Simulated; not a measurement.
# GeF (doublet): correlated methods under varied settings

What do other methods and options give for GeF (doublet) at this geometry, and how long do they take?

The runs use an electronic-structure code, Gaussian basis; the settings change from run to run.

19 further runs of the same task are left out: 4 for a known fault of the program, 4 that didn't finish, 11 set aside as unsound or not needed.

### 1 The geometry

The geometry is a PBE0/def2-TZVPD stationary point (not a proven minimum) of the parent state, kept for this charge and spin. No spin-orbit coupling is included. The filled d shell of Ge may be among the frozen orbitals whatever the setting's name suggests; the logs give the count.

2 atoms, charge 0, spin multiplicity 2.

Atoms are counted from 1 here; the program's logs count them from 0.

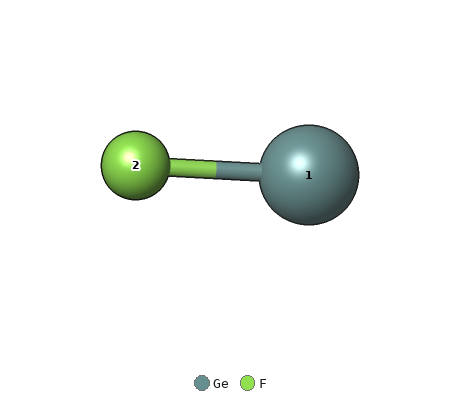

The geometry (germanium teal, fluorine green); atoms are numbered from 1 in the order of the file.

### 2 BCCD/def2-SVP

in.yaml

```yaml
crystal:
  periodic: [false, false, false]
  atoms:
    - {symbol: Ge, position_ang: [0.000000, 0.000000, 0.000000]}
    - {symbol: F, position_ang: [0.000000, 0.000000, 1.862700]}
basis:
  gaussian: {orbitals: def2-SVP}
magnetization: {spin_polarized: false, initial_magnetization: 1}
hamiltonian: {xc: {name: B3LYP}}
correlation: {method: bccd, electrons: outside_noble_gas}
scf: {lower_state_search: light}
```

Command:

```console
> dft run in.yaml --threads 1 --pin off --events-out ev --progress --plain --max-ram 2393MiB
```

The program printed:

```text
Functional definition: B3LYP
  name "B3LYP"
  cite "Stephens, Devlin, Chabalowski & Frisch, J. Phys. Chem. 98, 11623 (1994) doi:10.1021/j100096a001"
  cite "Becke, Phys. Rev. A 38, 3098 (1988) doi:10.1103/PhysRevA.38.3098"
  cite "Lee, Yang & Parr, Phys. Rev. B 37, 785 (1988) doi:10.1103/PhysRevB.37.785"
  cite "Vosko, Wilk & Nusair, Can. J. Phys. 58, 1200 (1980) doi:10.1139/p80-159"
  parameter a0 = 0.2
  parameter ax = 0.72
  parameter ac = 0.81
  exchange = (1 - a0 - ax)*slater_x + ax*b88_x + a0*exact_x
  correlation = (1 - ac)*vwn_rpa_c + ac*lyp_c
444 factors; integrals over basis functions are off by at most 7.6e-4 eV
mean field evaluation 1: about -59223.9795 eV, gradient 3.8e1 eV
mean field evaluation 2: about -59223.9851 eV, gradient 3.8e1 eV
mean field evaluation 4: about -59226.3913 eV, gradient 5.6e0 eV
mean field evaluation 8: about -59226.4824 eV, gradient 7.9e-1 eV
mean field evaluation 16: about -59226.4840 eV, gradient 9.6e-6 eV
mean field evaluation 32: about -59226.4840 eV, gradient 9.9e-5 eV
mean field -59226.48399947 eV, -2176.5331418279 hartree, gradient 9.0e-7 eV, S^2 0.750000; 3 other end points of the search recorded, 0 dependent functions left out
mean field evaluation 64: about -59169.9256 eV, gradient 1.2e-4 eV
15 core orbitals not correlated: weight in the atoms' cores, before any rotation towards them, 0.986 or more for the frozen orbitals, at most 0.017 for the correlated occupied ones
reference -59169.23399761 eV, -2174.4292430647 hartree; 6, 5 occupied and 25, 26 virtual orbitals, 444 factors
second order -7.27893396 eV of doubles, -0.38313885 eV of singles
cycle   1  -7.09252979 eV  change    5.5e-1 eV  update   1.3e-1
cycle   2  -7.45658359 eV  change   -3.6e-1 eV  update   8.5e-2
cycle   3  -7.54526051 eV  change   -8.9e-2 eV  update   1.5e-2
cycle   4  -7.55226153 eV  change   -7.0e-3 eV  update   4.2e-3
cycle   5  -7.55320638 eV  change   -9.4e-4 eV  update   1.5e-3
cycle   6  -7.55337839 eV  change   -1.7e-4 eV  update   5.5e-4
cycle   7  -7.55329271 eV  change    8.6e-5 eV  update   2.9e-4
cycle   8  -7.55332798 eV  change   -3.5e-5 eV  update   1.4e-4
cycle   9  -7.55339143 eV  change   -6.3e-5 eV  update   4.3e-5
cycle  10  -7.55338891 eV  change    2.5e-6 eV  update   1.6e-5
cycle  11  -7.55338341 eV  change    5.5e-6 eV  update   6.9e-6
Total energy: -59176.78738102 eV, -2174.7068247853 hartree
```

Run time: 2.3 s. Hardware: 1 thread of Intel Xeon Platinum 8488C, shared host.

From the report: correlation -7.5534 eV; largest double amplitude 0.08.

### 3 CASSCF(5,4)/def2-SVP

in.yaml

```yaml
crystal:
  periodic: [false, false, false]
  atoms:
    - {symbol: Ge, position_ang: [0.000000, 0.000000, 0.000000]}
    - {symbol: F, position_ang: [0.000000, 0.000000, 1.862700]}
basis:
  gaussian: {orbitals: def2-SVP}
magnetization: {spin_polarized: false, initial_magnetization: 1}
correlation: {active_space: {window: {electrons: 5, orbitals: 4}}}
output: {forces: true}
```

Launched as before.

The program printed:

```text
Functional definition: HF
  name "HF"
  cite "Fock, Z. Phys. 61, 126 (1930) doi:10.1007/BF01340294"
  parent pbe
  exchange = exact_x
  correlation = 0
444 factors; integrals over basis functions are off by at most 7.6e-4 eV
mean field evaluation 1: about -59168.0382 eV, gradient 2.9e1 eV
mean field evaluation 2: about -59168.0467 eV, gradient 2.9e1 eV
mean field evaluation 4: about -59169.8074 eV, gradient 1.3e0 eV
mean field evaluation 8: about -59169.8230 eV, gradient 1.7e-1 eV
mean field evaluation 16: about -59169.5997 eV, gradient 4.3e0 eV
mean field -59169.82319808 eV, -2174.4508957829 hartree, gradient 8.9e-7 eV, S^2 0.750000; 2 other end points of the search recorded, 0 dependent functions left out
reference -59169.82319808 eV, -2174.4508957829 hartree; 21, 20 occupied and 25, 26 virtual orbitals, 444 factors
state -59170.43379438 eV, -2174.4733347830 hartree
2 active orbitals were swapped for others, from the solution at -59170.23339265 eV, -2174.4659701552 hartree to that at -59170.43379438 eV, -2174.4733347830 hartree; typed "places" are swapped only where nearly empty or full, and so, without "given_window_search", are "orbital_numbers", "shells" and a window whose orbitals a file names under [Active]
the calculation of the forces begins
Total energy: -59170.43379438 eV, -2174.4733347830 hartree
Atom 0 at     0.000000     0.000000     0.000000 Å, force     0.000000    -0.000000     2.026152 eV/Å
Atom 1 at     0.000000     0.000000     1.862700 Å, force    -0.000000     0.000000    -2.026152 eV/Å
Dipole moment:    -0.000000    -0.000000    -0.531505 e Å
```

It took 3.2 s on 1 thread of Intel Xeon Platinum 8488C, shared host.

From the report: 24 determinants; active occupations 2.00, 1.98, 1.00, 0.02.

### 4 CCSD(T)/STO-3G

in.yaml

```yaml
crystal:
  periodic: [false, false, false]
  atoms:
    - {symbol: Ge, position_ang: [0.000000, 0.000000, 0.000000]}
    - {symbol: F, position_ang: [0.000000, 0.000000, 1.862700]}
basis:
  gaussian: {orbitals: STO-3G}
magnetization: {spin_polarized: true, initial_magnetization: 1}
hamiltonian: {xc: {name: B3LYP}}
correlation: {method: ccsd_t, electrons: outside_noble_gas}
scf: {omitted_lower_state_checks: [cluster_reference]}
```

The command is unchanged.

The program printed:

```text
Functional definition: B3LYP
  name "B3LYP"
  cite "Stephens, Devlin, Chabalowski & Frisch, J. Phys. Chem. 98, 11623 (1994) doi:10.1021/j100096a001"
  cite "Becke, Phys. Rev. A 38, 3098 (1988) doi:10.1103/PhysRevA.38.3098"
  cite "Lee, Yang & Parr, Phys. Rev. B 37, 785 (1988) doi:10.1103/PhysRevB.37.785"
  cite "Vosko, Wilk & Nusair, Can. J. Phys. 58, 1200 (1980) doi:10.1139/p80-159"
  parameter a0 = 0.2
  parameter ax = 0.72
  parameter ac = 0.81
  exchange = (1 - a0 - ax)*slater_x + ax*b88_x + a0*exact_x
  correlation = (1 - ac)*vwn_rpa_c + ac*lyp_c
these checks for a lower state are left out or cut short: cluster_reference
245 factors; integrals over basis functions are off by at most 2.8e-5 eV
mean field evaluation 1: about -58516.6001 eV, gradient 5.2e1 eV
mean field evaluation 2: about -58516.6103 eV, gradient 5.2e1 eV
mean field evaluation 4: about -58535.3268 eV, gradient 2.2e1 eV
mean field evaluation 8: about -58540.0002 eV, gradient 5.9e-2 eV
mean field evaluation 16: about -58540.0022 eV, gradient 7.2e-1 eV
mean field evaluation 32: about -58516.6001 eV, gradient 5.2e1 eV
mean field evaluation 64: about -58540.0077 eV, gradient 1.3e-1 eV
mean field evaluation 96: about -58540.0048 eV, gradient 1.0e-1 eV
mean field evaluation 128: about -58540.0066 eV, gradient 6.1e-2 eV
mean field -58540.00930237 eV, -2151.3056620186 hartree, gradient 1.9e-6 eV, S^2 0.808469; 8 other end points of the search recorded, 0 dependent functions left out
15 core orbitals not correlated, not the lowest: weight in the atoms' cores, before any rotation towards them, 0.806 or more for the frozen orbitals, at most 0.155 for the correlated occupied ones
reference -58495.29492632 eV, -2149.6624390072 hartree; 6, 5 occupied and 2, 3 virtual orbitals, 245 factors
second order -1.96518907 eV of doubles, -0.51796045 eV of singles
cycle   1  -1.45532543 eV  change    9.3e-1 eV  update   2.0e-1
cycle   2  -1.95891351 eV  change   -5.0e-1 eV  update   1.1e-1
cycle   3  -1.96172056 eV  change   -2.8e-3 eV  update   1.8e-2
cycle   4  -1.97974524 eV  change   -1.8e-2 eV  update   6.5e-3
cycle   5  -1.98906091 eV  change   -9.3e-3 eV  update   2.9e-3
cycle   6  -1.98727420 eV  change    1.8e-3 eV  update   8.9e-4
cycle   7  -1.98812740 eV  change   -8.5e-4 eV  update   3.7e-4
cycle   8  -1.98822386 eV  change   -9.6e-5 eV  update   1.8e-4
cycle   9  -1.98804613 eV  change    1.8e-4 eV  update   1.1e-4
cycle  10  -1.98802634 eV  change    2.0e-5 eV  update   4.6e-5
cycle  11  -1.98802253 eV  change    3.8e-6 eV  update   2.3e-5
cycle  12  -1.98802219 eV  change    3.4e-7 eV  update   1.2e-5
perturbative correction -0.34447618 eV, -0.0126592663 hartree
Total energy: -58497.62742470 eV, -2149.7481567416 hartree
Checks for a lower state left out: cluster_reference
```

Wall time 5.5 s (1 thread of Intel Xeon Platinum 8488C, shared host).

From the report: ⟨S²⟩ of the determinant 0.808 (pure doublet: 0.75); correlation -2.3325 eV; T1 0.018; largest double amplitude 0.09. The orbitals are Kohn-Sham ones, so correlation energy and T1 don't compare with those on Hartree-Fock orbitals.

### 5 MP2 on UHF/cc-pVDZ

in.yaml

```yaml
crystal:
  periodic: [false, false, false]
  atoms:
    - {symbol: Ge, position_ang: [0.000000, 0.000000, 0.000000]}
    - {symbol: F, position_ang: [0.000000, 0.000000, 1.862700]}
basis:
  gaussian: {orbitals: cc-pVDZ}
magnetization: {spin_polarized: true, initial_magnetization: 1}
correlation: {method: mp2, electrons: outside_noble_gas}
```

Launched as before.

The program printed:

```text
Functional definition: HF
  name "HF"
  cite "Fock, Z. Phys. 61, 126 (1930) doi:10.1007/BF01340294"
  parent pbe
  exchange = exact_x
  correlation = 0
458 factors; integrals over basis functions are off by at most 9.0e-4 eV
mean field evaluation 1: about -59176.7933 eV, gradient 2.0e1 eV
mean field evaluation 2: about -59176.7962 eV, gradient 2.0e1 eV
mean field evaluation 4: about -59178.5854 eV, gradient 1.4e0 eV
mean field evaluation 8: about -59178.6177 eV, gradient 1.4e-3 eV
mean field evaluation 16: about -59178.6177 eV, gradient 1.4e-5 eV
mean field -59178.61769325 eV, -2174.7740875193 hartree, gradient 2.0e-6 eV, S^2 0.763254; 2 other end points of the search recorded, 0 dependent functions left out
15 core orbitals not correlated: weight in the atoms' cores, before any rotation towards them, 0.989 or more for the frozen orbitals, at most 0.016 for the correlated occupied ones
reference -59178.61769325 eV, -2174.7740875193 hartree; 6, 5 occupied and 20, 21 virtual orbitals, 458 factors
second order -6.72259356 eV of doubles, -0.00000000 eV of singles
Total energy: -59185.34028681 eV, -2175.0211382759 hartree
```

It took 0.57 s on 1 thread of Intel Xeon Platinum 8488C, shared host.

From the report: ⟨S²⟩ of the determinant 0.763 (pure doublet: 0.75).

### 6 CASCI(3,8)/6-31G

in.yaml

```yaml
crystal:
  periodic: [false, false, false]
  atoms:
    - {symbol: Ge, position_ang: [0.000000, 0.000000, 0.000000]}
    - {symbol: F, position_ang: [0.000000, 0.000000, 1.862700]}
basis:
  gaussian: {orbitals: 6-31G}
magnetization: {spin_polarized: false, initial_magnetization: 1}
correlation: {active_space: {window: {electrons: 3, orbitals: 8}, fixed_orbitals: true}}
```

The command is unchanged.

The program printed:

```text
Functional definition: HF
  name "HF"
  cite "Fock, Z. Phys. 61, 126 (1930) doi:10.1007/BF01340294"
  parent pbe
  exchange = exact_x
  correlation = 0
334 factors; integrals over basis functions are off by at most 6.0e-4 eV
mean field evaluation 1: about -59167.9238 eV, gradient 2.9e1 eV
mean field evaluation 2: about -59167.9268 eV, gradient 2.9e1 eV
mean field evaluation 4: about -59169.7338 eV, gradient 1.3e0 eV
mean field evaluation 8: about -59169.7502 eV, gradient 4.6e-4 eV
mean field evaluation 16: about -59169.7498 eV, gradient 2.9e-1 eV
mean field -59169.75020295 eV, -2174.4482132614 hartree, gradient 2.1e-6 eV, S^2 0.750000; 2 other end points of the search recorded, 0 dependent functions left out
reference -59169.75020295 eV, -2174.4482132614 hartree; 21, 20 occupied and 17, 18 virtual orbitals, 334 factors
state -59170.14134692 eV, -2174.4625875371 hartree
Total energy: -59170.14134692 eV, -2174.4625875371 hartree
```

Wall time 0.39 s (1 thread of Intel Xeon Platinum 8488C, shared host).

From the report: 56 determinants; active occupations 1.97, 1.00, 0.02, 0.01, 0.00, 0.00, 0.00, 0.00.

### 7 CCSD(T)/aug-cc-pVDZ

in.yaml

```yaml
crystal:
  periodic: [false, false, false]
  atoms:
    - {symbol: Ge, position_ang: [0.000000, 0.000000, 0.000000]}
    - {symbol: F, position_ang: [0.000000, 0.000000, 1.862700]}
basis:
  gaussian: {orbitals: aug-cc-pVDZ}
magnetization: {spin_polarized: false, initial_magnetization: 1}
hamiltonian: {xc: {name: r2SCAN}}
correlation: {method: ccsd_t, electrons: outside_noble_gas, diis_vectors: 4}
```

The command is unchanged.

The program printed:

```text
Functional definition: r2SCAN
  name "r2SCAN"
  cite "Furness, Kaplan, Ning, Perdew & Sun, J. Phys. Chem. Lett. 11, 8208 (2020) doi:10.1021/acs.jpclett.0c02405"
  cite "Furness, Kaplan, Ning, Perdew & Sun, J. Phys. Chem. Lett. 11, 9248 (2020) doi:10.1021/acs.jpclett.0c03077"
  parent r2scan
  parameter k0 = 0.174
  parameter k1 = 0.065
  parameter a1 = 4.9479
  exchange = r2scan_x(k0 = k0, k1 = k1, a1 = a1)
  correlation = r2scan_c
619 factors; integrals over basis functions are off by at most 7.0e-4 eV
mean field evaluation 1: about -59230.0683 eV, gradient 3.8e1 eV
mean field evaluation 2: about -59230.0713 eV, gradient 3.9e1 eV
mean field evaluation 4: about -59232.5566 eV, gradient 4.8e0 eV
mean field evaluation 8: about -59232.6799 eV, gradient 1.2e0 eV
mean field evaluation 16: about -59232.6906 eV, gradient 3.0e-6 eV
mean field evaluation 32: about -59232.6906 eV, gradient 1.7e-4 eV
mean field evaluation 64: about -59162.0203 eV, gradient 1.0e2 eV
mean field -59232.69062843 eV, -2176.7612312350 hartree, gradient 3.2e-6 eV, S^2 0.750000; 2 other end points of the search recorded, 0 dependent functions left out
15 core orbitals not correlated: weight in the atoms' cores, before any rotation towards them, 0.981 or more for the frozen orbitals, at most 0.023 for the correlated occupied ones
reference -59178.35030392 eV, -2174.7642611427 hartree; 6, 5 occupied and 38, 39 virtual orbitals, 619 factors
second order -7.96221742 eV of doubles, -0.41010570 eV of singles
cycle   1  -7.67380811 eV  change    6.7e-1 eV  update   1.4e-1
cycle   2  -8.08085645 eV  change   -4.1e-1 eV  update   8.5e-2
cycle   3  -8.17345323 eV  change   -9.3e-2 eV  update   1.3e-2
cycle   4  -8.18029063 eV  change   -6.8e-3 eV  update   5.4e-3
cycle   5  -8.18052851 eV  change   -2.4e-4 eV  update   1.9e-3
cycle   6  -8.18206441 eV  change   -1.5e-3 eV  update   7.9e-4
cycle   7  -8.18167266 eV  change    3.9e-4 eV  update   3.3e-4
cycle   8  -8.18185705 eV  change   -1.8e-4 eV  update   1.5e-4
cycle   9  -8.18188995 eV  change   -3.3e-5 eV  update   5.0e-5
cycle  10  -8.18195429 eV  change   -6.4e-5 eV  update   2.5e-5
cycle  11  -8.18196250 eV  change   -8.2e-6 eV  update   9.4e-6
cycle  12  -8.18197102 eV  change   -8.5e-6 eV  update   3.8e-6
perturbative correction -0.29106024 eV, -0.0106962665 hartree
Total energy: -59186.82333518 eV, -2175.0756392981 hartree
```

It took 7 s on 1 thread of Intel Xeon Platinum 8488C, shared host.

From the report: correlation -8.4730 eV; T1 0.021; largest double amplitude 0.06. The orbitals are Kohn-Sham ones, so correlation energy and T1 don't compare with those on Hartree-Fock orbitals.

### 8 All runs side by side

Where basis and cores are those of an earlier UCCSDT(Q)/aug-cc-pVDZ run (-59187.0670 eV), and the state is the same kind, the miss against it is given.

| level | correlated | functions | energy (eV) | from UCCSDT(Q) (meV) | time |
| --- | --- | --- | --- | --- | --- |
| BCCD/def2-SVP (on B3LYP orbitals) | outside noble gas | 46 | -59176.7874 |  | 2.3 s |
| CASSCF(5,4)/def2-SVP |  | 46 | -59170.4338 |  | 3.2 s |
| CCSD(T)/STO-3G (on B3LYP orbitals) | outside noble gas | 23 | -58497.6274 |  | 5.5 s |
| MP2 on UHF/cc-pVDZ | outside noble gas | 41 | -59185.3403 |  | 0.57 s |
| CASCI(3,8)/6-31G |  | 38 | -59170.1413 |  | 0.39 s |
| CCSD(T)/aug-cc-pVDZ (on r2SCAN orbitals) | outside noble gas | 59 | -59186.8233 | 243.7 | 7 s |

### 9 What came out

| quantity | value |
| --- | --- |
| runs | 6 |
| quickest | CASCI(3,8)/6-31G, 0.39 s |
| slowest | CCSD(T)/aug-cc-pVDZ (on r2SCAN orbitals), 7 s |

In words: Total energies in different bases, with other cores or another treatment of relativity can't be set against each other. CCSD(T)/aug-cc-pVDZ (on r2SCAN orbitals) took 18 times as long as CASCI(3,8)/6-31G; the jobs differ in more than the method. Cores frozen from Kohn-Sham orbitals shift the total energy.
